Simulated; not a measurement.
## AlN (F-43m): Al_i (4-fold void), q = +3

One charge state (+3) of a self-interstitial in AlN (F-43m), run in a cell of 54 host atoms with 1 Al put in.

Program: an electronic-structure code. Level of theory: plane-wave PAW DFT, r2SCAN; relaxation and single points of a defect supercell at fixed charge in a uniform background. Results are calculated unless marked as measured.

## (1) The structure

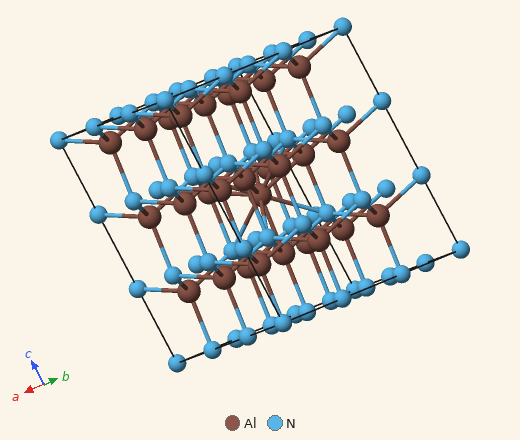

The cell as given, from a free direction (aluminium brown, nitrogen blue). Bonds to atoms that aren't drawn are left out. Some periodic images of atoms are drawn too.

The cell holds 55 atoms: 28 Al and 27 N. Cell: a = 9.270 Å, b = 9.270 Å, c = 9.270 Å, α = 60.0°, β = 60.0°, γ = 60.0°. It derives from AlN (space group F-43m). Nearest the centre at fractional (0.250, 0.917, 0.250): Al55 at 0.00 Å, Al21 at 1.89 Å, Al3 at 1.89 Å, Al19 at 1.89 Å, Al33 at 1.89 Å, N4 at 2.18 Å, N20 at 2.18 Å, N2 at 2.18 Å. The cell carries charge +3.

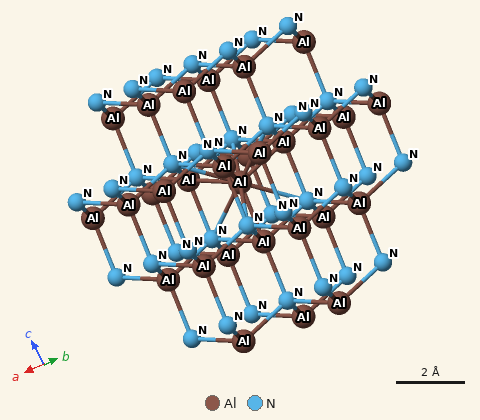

The atoms within 5 Å of the centre.

Structure file:

```xyz
55
Lattice="0.0000 6.5546 6.5546 6.5546 0.0000 6.5546 6.5546 6.5546 0.0000" Properties=species:S:1:pos:R:3 pbc="T T T"
Al    0.0000    0.0000    0.0000
N     1.0924    1.0924    1.0924
Al    2.1849    2.1849    0.0000
N     3.2773    3.2773    1.0924
Al    4.3698    4.3698    0.0000
N     5.4622    5.4622    1.0924
Al    2.1849    0.0000    2.1849
N     3.2773    1.0924    3.2773
Al    4.3698    2.1849    2.1849
N     5.4622    3.2773    3.2773
Al    6.5546    4.3698    2.1849
N     7.6471    5.4622    3.2773
Al    4.3698    0.0000    4.3698
N     5.4622    1.0924    5.4622
Al    6.5546    2.1849    4.3698
N     7.6471    3.2773    5.4622
Al    8.7395    4.3698    4.3698
N     9.8320    5.4622    5.4622
Al    0.0000    2.1849    2.1849
N     1.0924    3.2773    3.2773
Al    2.1849    4.3698    2.1849
N     3.2773    5.4622    3.2773
Al    4.3698    6.5546    2.1849
N     5.4622    7.6471    3.2773
Al    2.1849    2.1849    4.3698
N     3.2773    3.2773    5.4622
Al    4.3698    4.3698    4.3698
N     5.4622    5.4622    5.4622
Al    6.5546    6.5546    4.3698
N     7.6471    7.6471    5.4622
Al    4.3698    2.1849    6.5546
N     5.4622    3.2773    7.6471
Al    6.5546    4.3698    6.5546
N     7.6471    5.4622    7.6471
Al    8.7395    6.5546    6.5546
N     9.8320    7.6471    7.6471
Al    0.0000    4.3698    4.3698
N     1.0924    5.4622    5.4622
Al    2.1849    6.5546    4.3698
N     3.2773    7.6471    5.4622
Al    4.3698    8.7395    4.3698
N     5.4622    9.8320    5.4622
Al    2.1849    4.3698    6.5546
N     3.2773    5.4622    7.6471
Al    4.3698    6.5546    6.5546
N     5.4622    7.6471    7.6471
Al    6.5546    8.7395    6.5546
N     7.6471    9.8320    7.6471
Al    4.3698    4.3698    8.7395
N     5.4622    5.4622    9.8320
Al    6.5546    6.5546    8.7395
N     7.6471    7.6471    9.8320
Al    8.7395    8.7395    8.7395
N     9.8320    9.8320    9.8320
Al    7.6471    3.2773    7.6471
```

The host's dielectric constants go in as inputs: 4.64 for the electrons alone, 8.52 with the ions, computed on the host (DFPT, PBEsol, on the r2SCAN cell), and a cell off the functional's own equilibrium shifts the ionic part.

The cell's shortest repeat is 9.3 Å.

## (2) Geometry, r2SCAN

Each atom starts 0.05 Å or so off its site in a random direction: a symmetric start keeps its symmetry, and would miss off-centre moves and Jahn–Teller distortions. Forces are taken at one point at (¼, ¼, ¼). The cell holds 3 electrons fewer than the neutral one, with a uniform background that keeps it neutral on the whole.

The input, qp3.relax/input.yaml:

```yaml
crystal:
  lattice:
    - [0.0, 2.18487925, 2.18487925]
    - [2.18487925, 0.0, 2.18487925]
    - [2.18487925, 2.18487925, 0.0]
  atoms:
    - { symbol: Al, position: [0.0, 0.0, 0.0] }
    - { symbol: "N", position: [0.25, 0.25, 0.25] }
  supercell: [3, 3, 3]
  defects: [{ interstitial: { symbol: Al, position: [0.25, 0.916667, 0.25] } }]
total_charge: 3
basis:
  ecutwfc: 500
  xc_grid: 2
hamiltonian:
  xc: r2scan
kpoints:
  mp_grid: { grid: [1, 1, 1], shift: [0.25, 0.25, 0.25] }
scf:
  occupations: { method: fixed }
  max_iter: 100
output:
  forces: true
  charged_corrections: { epsilon: 4.64, static_epsilon: 8.52 }
relax:
  f_tol: 0.02
  max_steps: 80
  random_displacement: { amplitude: 0.05, seed: 7517 }
checkpoint:
  write: "../qp3.relax.run"
  compress: false
  write_wavefunctions: true
  write_every: 100000
```

Started as:

```
$ dft run input.yaml --threads 4 --pin off --max-ram 7536MiB --backend cpu --events-out ev --progress --plain --runs-dir out
```

Numbers of over 12 decimals in the logs are rounded to 6 here.

Output:

```text
[... repeated set-up lines and file paths are left out, and long positions are rounded to six places ...]
Engine: dft, aarch64-unknown-linux-gnu
Pseudopotentials: kind: paw
Pseudopotential: Al, paw, valence charge 3, recommended cutoff 500 eV (meta_gga), Al.paw
Pseudopotential: N, paw, valence charge 5, recommended cutoff 500 eV (meta_gga), N.paw
Functional definition: r2SCAN
  parameter k0 = 0.174
  parameter k1 = 0.065
  parameter a1 = 4.9479
  exchange = r2scan_x(k0 = k0, k1 = k1, a1 = a1)
  correlation = r2scan_c
Crystal: 55 atoms, lattice volume = 563.217 Å³
Basis set: ecut = 500 eV, 14331 PW (Γ), exchange–correlation on 144×144×144 points (8 copies of the dense FFT grid, shifted against one another)
Bands: 163, of which v1, the nominal top of the filled ones, is band 108 counted from 1 (107 counted from 0)
Symmetry: 1 space group operations
k-points: 1
Non-local potential: Al, projectors of the file, l = 0: 2, l = 1: 2, l = 2: 1
Non-local potential: N, projectors of the file, l = 0: 2, l = 1: 2, l = 2: 1
PAW form: soft (Blöchl's): semilocal exchange-correlation on the pseudo side does not see the compensation charge
PAW frozen core: Al, regenerated for the run's functional (the file was generated under x = pbe(κ = 0.804, μ = 0.219515), c = pbe(β = 0.066725))
PAW frozen core: N, regenerated for the run's functional (the file was generated under x = pbe(κ = 0.804, μ = 0.219515), c = pbe(β = 0.066725))
PAW one-centre angular grid: Al, 302 points (default); XC on 160 Gauss nodes
PAW one-centre angular grid: N, 302 points (default); XC on 160 Gauss nodes
Initial density: superposition of atomic densities (neutral atoms scaled as one to the charged cell's electrons: chi_scale 0, normalization atom), corrected by the library's trained network
Initial wavefunctions: pseudopotential atomic-orbital guess
Functional: x = r2scan, c = r2scan; τ floored in thin density (d = 2e-4 eV/Å³)
SCF iter   1: F=—  HF=-25615.115806 eV  |F-HF|=—  |Δ(HF+E_count)|=         —  Δρ=2.72e-2  dr2=6.83e0  dr2_τ=5.36e0  ethr=1.77e-3  ⟨swp⟩=5.0  Hψ=572  notcnv=0  defer=51
preconditioner: auto → Resta (q_TF=auto, 2.326 Å⁻¹)  ε∞=3.6  [insulator: Δε(μ)=2.945 eV  Ē_g=14.268 eV  n_scr=112 (ndim 8)  ℏωp=23.0 eV  f_vac=0.000  ε∞_Penn≈3.6]
SCF iter   2: F=—  HF=-25615.350068 eV  |F-HF|=—  |Δ(HF+E_count)|=   2.34e-1  Δρ=9.20e-3  dr2=6.05e-1  dr2_τ=1.04e-1  ethr=1.77e-3  ⟨swp⟩=3.0  Hψ=276  notcnv=0  defer=53
SCF iter   3: F=—  HF=-25615.304668 eV  |F-HF|=—  |Δ(HF+E_count)|=   4.54e-2  Δρ=4.41e-3  dr2=1.01e-1  dr2_τ=4.28e-3  ethr=2.80e-4  ⟨swp⟩=4.0  Hψ=278  notcnv=0  defer=53
SCF iter   4: F=—  HF=-25615.291290 eV  |F-HF|=—  |Δ(HF+E_count)|=   1.34e-2  Δρ=7.54e-4  dr2=2.82e-3  dr2_τ=3.86e-4  ethr=4.66e-5  ⟨swp⟩=3.0  Hψ=200  notcnv=0  defer=53
SCF iter   5: F=—  HF=-25615.291260 eV  |F-HF|=—  |Δ(HF+E_count)|=   3.03e-5  Δρ=2.32e-4  dr2=2.74e-4  dr2_τ=3.84e-5  ethr=1.30e-6  ⟨swp⟩=2.0  Hψ=269  notcnv=0  defer=53
SCF iter   6: F=—  HF=-25615.291288 eV  |F-HF|=—  |Δ(HF+E_count)|=   2.78e-5  Δρ=9.65e-5  dr2=4.94e-5  dr2_τ=8.51e-6  ethr=1.27e-7  ⟨swp⟩=2.0  Hψ=223  notcnv=0  defer=53
SCF iter   7: F=-25615.291282 eV  HF=-25615.291282 eV  |F-HF|=3.20e-7  |Δ(HF+E_count)|=   5.70e-6  Δρ=1.87e-5  dr2=1.35e-6  dr2_τ=1.60e-7  ethr=4.63e-9  ⟨swp⟩=4.0  Hψ=463  notcnv=0
SCF 1 converged in 7 iterations: F = -25615.291282 eV  dr2 = 1.35e-6
  greatest PAW one-centre occupation: 0.802 electrons in one spin orbital (limit 2), on the N atom at site 33 (counted from 0), in its partial waves of l = 0
relax step   1: F+E_penalty+E_count = -25615.29128236 eV  Δ(F+E_penalty+E_count) = +0.000e0 eV  max|allowed force component| = 1.076e1 eV/Å  Δτ_max = 0.0000 Å  (7 SCF iters, dr2 threshold 1.00e-5 eV, accepted)
[... the SCF cycles and remarks between the steps are left out from here to the last step ...]
relax step   2: F+E_penalty+E_count = -25625.06330127 eV  Δ(F+E_penalty+E_count) = -9.772e0 eV  max|allowed force component| = 4.306e0 eV/Å  Δτ_max = 0.1955 Å  (6 SCF iters, dr2 threshold 1.00e-4 eV, accepted)
relax step   3: F+E_penalty+E_count = -25627.10294638 eV  Δ(F+E_penalty+E_count) = -2.040e0 eV  max|allowed force component| = 3.074e0 eV/Å  Δτ_max = 0.1316 Å  (6 SCF iters, dr2 threshold 1.00e-4 eV, accepted)
relax step   4: F+E_penalty+E_count = -25627.60746438 eV  Δ(F+E_penalty+E_count) = -5.045e-1 eV  max|allowed force component| = 1.117e-1 eV/Å  Δτ_max = 0.1717 Å  (5 SCF iters, dr2 threshold 1.00e-4 eV, accepted)
relax step   5: F+E_penalty+E_count = -25627.57525609 eV  Δ(F+E_penalty+E_count) = +3.221e-2 eV  max|allowed force component| = 2.276e-1 eV/Å  Δτ_max = 0.0277 Å  (6 SCF iters, dr2 threshold 7.80e-7 eV, rejected (line search))
relax step   6: F+E_penalty+E_count = -25627.61071568 eV  Δ(F+E_penalty+E_count) = -3.251e-3 eV  max|allowed force component| = 2.058e-2 eV/Å  Δτ_max = 0.0087 Å  (7 SCF iters, accepted)
SCF iter   1: F=—  HF=-25627.611169 eV  |F-HF|=—  |Δ(HF+E_count)|=         —  Δρ=2.64e-4  dr2=3.74e-4  dr2_τ=8.29e-4  ethr=3.19e-6  ⟨swp⟩=5.0  Hψ=324  notcnv=0  defer=53
SCF iter   2: F=—  HF=-25627.611111 eV  |F-HF|=—  |Δ(HF+E_count)|=   5.80e-5  Δρ=1.40e-4  dr2=9.58e-5  dr2_τ=3.57e-6  ethr=1.73e-7  ⟨swp⟩=3.0  Hψ=276  notcnv=0  defer=53
SCF iter   3: F=—  HF=-25627.610857 eV  |F-HF|=—  |Δ(HF+E_count)|=   2.54e-4  Δρ=4.34e-5  dr2=8.68e-6  dr2_τ=2.15e-6  ethr=4.43e-8  ⟨swp⟩=3.0  Hψ=191  notcnv=0  defer=51
SCF iter   4: F=—  HF=-25627.610857 eV  |F-HF|=—  |Δ(HF+E_count)|=   4.20e-7  Δρ=1.07e-5  dr2=4.78e-7  dr2_τ=3.31e-8  ethr=4.02e-9  ⟨swp⟩=2.0  Hψ=220  notcnv=0  defer=51
SCF iter   5: F=-25627.610857 eV  HF=-25627.610857 eV  |F-HF|=1.41e-8  |Δ(HF+E_count)|=   2.04e-7  Δρ=2.65e-6  dr2=4.05e-8  dr2_τ=6.12e-9  ethr=4.63e-11  ⟨swp⟩=4.0  Hψ=457  notcnv=0
SCF 7 converged in 5 iterations: F = -25627.610857 eV  dr2 = 4.05e-8
relax step   7: F+E_penalty+E_count = -25627.61085690 eV  Δ(F+E_penalty+E_count) = -1.412e-4 eV  max|allowed force component| = 1.455e-2 eV/Å  Δτ_max = 0.0068 Å  (5 SCF iters, accepted)
NSCF: frozen V_eff on 1 k-points
the band table was solved once a step of the walk had ended and its energy, with any forces and stress, was formed, with the checks that follow a solve (982 applications of the Hamiltonian). They found nothing against the state; [...]
iter 1 solved again at ethr=1.88e-11 eV; its pass at ethr=3.10e-3 eV (dr2=4.05e-8 eV) is discarded
SCF iter   1: F=—  HF=-25627.610857 eV  |F-HF|=—  |Δ(HF+E_count)|=         —  Δρ=2.64e-6  dr2=4.05e-8  dr2_τ=6.11e-9  ethr=1.88e-11  ⟨swp⟩=1.0  Hψ=455  notcnv=0
SCF iter   2: F=-25627.610857 eV  HF=-25627.610857 eV  |F-HF|=2.70e-9  |Δ(HF+E_count)|=   1.81e-9  Δρ=1.11e-6  dr2=7.47e-9  dr2_τ=8.76e-10  ethr=1.87e-11  ⟨swp⟩=3.0  Hψ=383  notcnv=0
SCF 8 converged in 2 iterations: F = -25627.610857 eV  dr2 = 7.47e-9
NSCF: frozen V_eff on 1 k-points
the band table was solved once a step of the walk had ended and its energy, with any forces and stress, was formed, with the checks that follow a solve (656 applications of the Hamiltonian). They found nothing against the state; [...]
SCF converged after 2 iterations
Free energy (F): -25627.610857 eV
Harris-Foulkes:  -25627.610857 eV  (|F-HF|=2.70e-9)
Internal energy: -25627.610857 eV  (E = F + TS)
E sigma→0 (E₀):  -25627.610857 eV
Fermi energy:    7.052839 eV
--- Per-component energies (eV) ---
  E_band       = 357.557361
  E_kinetic    = 4338.641852
  E_local      = -6043.086719  (includes V_loc(G=0)·N_el)
  E_nonlocal   = 1468.472523
  E_hartree    = 2137.020874
  E_xc         = -2682.902250
  E_vxc        = -3215.766543  (∫ρ·V_xc dr)
  E_paw        = -16738.323807  (= ΣΔE_a)
  E_vpaw       = -636.909469  (= ΣTr[D̂ρ^β])
  E_aug_tail   = 0.000457  (compensation charges beyond the density's cutoff)
  E_vtau       = 172.163527  (kinetic-family band-sum trace: ∫τ·v_τ [+ j·A + Jᵃ·Aᵃ] dr)
  E_ewald      = -8104.952519
  E_core_change = -2.481269  (= ΣΔE_core)
  E_smearing   = -0.000000  (= −TS)
  E_closure    = 0.000000  (closes the sum)
  E_deformation_potential = 52.921608  (in the stress; not in F)
  Σ components = -25627.610857   (vs F -25627.610857, Δ=0.00e0)
--- Forces (eV/Å), atoms counted from 1 ---
  atom   1  Al    -0.00209138     0.00775492     0.00245037
  atom   2  N     -0.00748248    -0.00855748    -0.00310633
  atom   3  Al     0.01514278    -0.00615833    -0.00057138
  atom   4  N     -0.00086614     0.01055322     0.00411776
  [... 11 atoms left out ...]
  atom  16  N     -0.00288150    -0.00188967    -0.00868092
  [... 2 atoms left out ...]
  atom  19  Al     0.00206007     0.01395025     0.01267578
  atom  20  N      0.00813282     0.00096593    -0.00897658
  atom  21  Al    -0.01245670    -0.01308645    -0.00137680
  [... 11 atoms left out ...]
  atom  33  Al    -0.00745041     0.01128218     0.00547686
  atom  34  N      0.01254363    -0.00279533     0.00065114
  [... 20 atoms left out ...]
  atom  55  Al     0.00144812     0.00391399     0.00674163
  max |Σ_I F_I| component: 3.21e-2 eV/Å
--- Charged-cell corrections in eV (Makov–Payne, q = +3.000 e, ε = 8.520) ---
  F (periodic)     = -25627.610857  (uncorrected; the corrections below are reported, never added to it)
  E_corr1          = +2.659943  (monopole, q²α_M/2εL)
  F Makov-Payne    = -25624.950914  (F + E_corr1; no measured alignment; for a localised charge, not one spread in a band: unchecked)
  no potential alignment in this run, which stands beside a crystal: run the host's input off dft write-host-input, and read the two finished runs by dft place-levels (neither reads a slab, a wire or a sheet, whose cell leaves a vacuum)
--- Band table (eV) ---
  k-point 0: bands = ["-9.1059", "-8.2760", "-7.8379", "-7.7643", [... 155 left out ...] "18.3780", "18.7077", "18.7100", "18.9364"]
--- Relaxed structure (7 steps of the walk, 6 accepted, 0 SCFs on fresh bases) ---
  F+E_penalty+E_count = -25627.61085690 eV   max|allowed force component| = 1.455e-2 eV/Å
  atoms:
    - { symbol: Al, position: [-0.001257, -0.002648, -8.525316196566764e-5] }
    - { symbol: N, position: [0.092517, 0.073957, 0.093625] }
    - { symbol: Al, position: [-0.039217, 0.012396, 0.345773] }
    - { symbol: N, position: [0.092570, 0.073872, 0.407076] }
    [... 11 atoms left out ...]
    - { symbol: N, position: [0.092541, 0.760369, 0.407175] }
    [... 2 atoms left out ...]
    - { symbol: Al, position: [0.344492, 0.012592, -0.038384] }
    - { symbol: N, position: [0.406042, 0.073841, 0.093620] }
    - { symbol: Al, position: [0.345851, 0.013699, 0.347173] }
    [... 11 atoms left out ...]
    - { symbol: Al, position: [0.344521, 0.628498, 0.345871] }
    - { symbol: N, position: [0.406064, 0.760383, 0.407057] }
    [... 20 atoms left out ...]
    - { symbol: Al, position: [0.249905, 0.917604, 0.250676] }
```

Elapsed: 46 s, on 4 threads of Arm Neoverse V2, shared host; peak memory 1.2 GiB.

Step by step:

```tsv
step	energy less that of the first step (eV)	largest force component (eV/Å)
1	0.0000	10.7650
2	-9.7720	4.3064
3	-11.8117	3.0740
4	-12.3162	0.1117
5	-12.2840	0.2276
6	-12.3194	0.0206
7	-12.3196	0.0145
```

Relaxation step 5 was tried and not accepted.

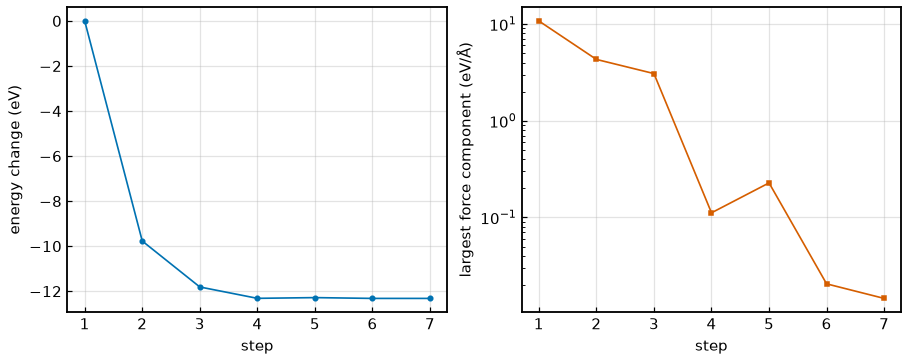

Energy and largest force along the relaxation.

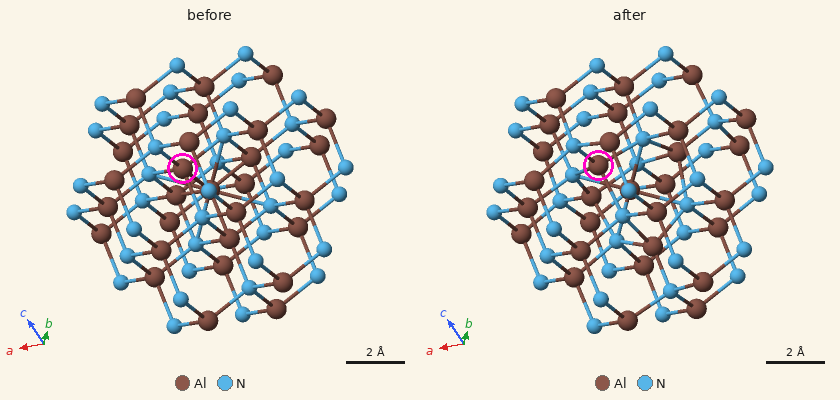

Before and after: the atoms that start within 5 Å of the centre. Al21, which moves most, is ringed if it is among them.

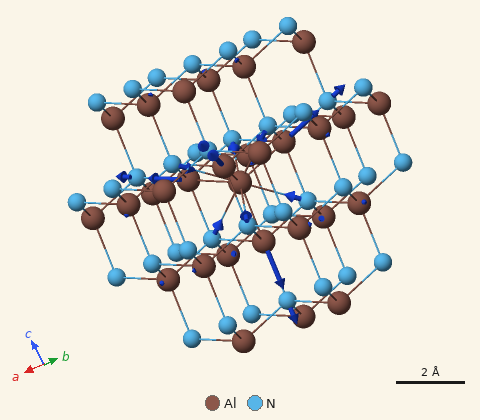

Displacements in the relaxation from the typed sites near the centre, exaggerated, the mean shift taken out; the longest in the cell stands for 0.30 Å.

The atoms that moved most (Å, from the sites as typed, ahead of the random displacement, the mean shift of all atoms taken out):

```tsv
atom	dx	dy	dz	length
Al21	0.176	0.176	0.174	0.304
Al19	-0.174	-0.175	0.158	0.293
Al33	-0.173	0.159	-0.174	0.292
Al3	0.158	-0.172	-0.173	0.291
N22	0.082	0.082	0.082	0.142
N2	0.001	0.131	0.001	0.131
N16	0.001	0.001	0.131	0.131
N32	0.131	0.001	0.001	0.131
```

The largest force component ends at 0.0145 eV/Å, within the tolerance of 0.02 eV/Å. The energy fell by 12.32 eV, counted from the randomly displaced start.

Neighbours of Al55 at the end:

```tsv
atom	distance (Å)
N20	2.048
N34	2.049
N4	2.049
N32	2.060
N2	2.061
N16	2.062
Al21	2.184
Al19	2.188
Al33	2.188
Al3	2.188
```

(Continued in part 2 of 2.)

[Logs are printed without paths, hosts, clocks, repeated set-up lines and the standing remarks that a program may print on its own settings, such as how far it seeks lower states.]

[Hosts, paths, dates, database ids (printed as entryN), source tags and the programs' standing remarks are cut or masked in the printed files.]

[A defect's name tells the site on which it was built; relaxed atoms can leave that site.]

[For some hosts the program warned that the k-mesh of the response run may be too coarse for force constants and the static dielectric constant; such warnings are not shown here.]
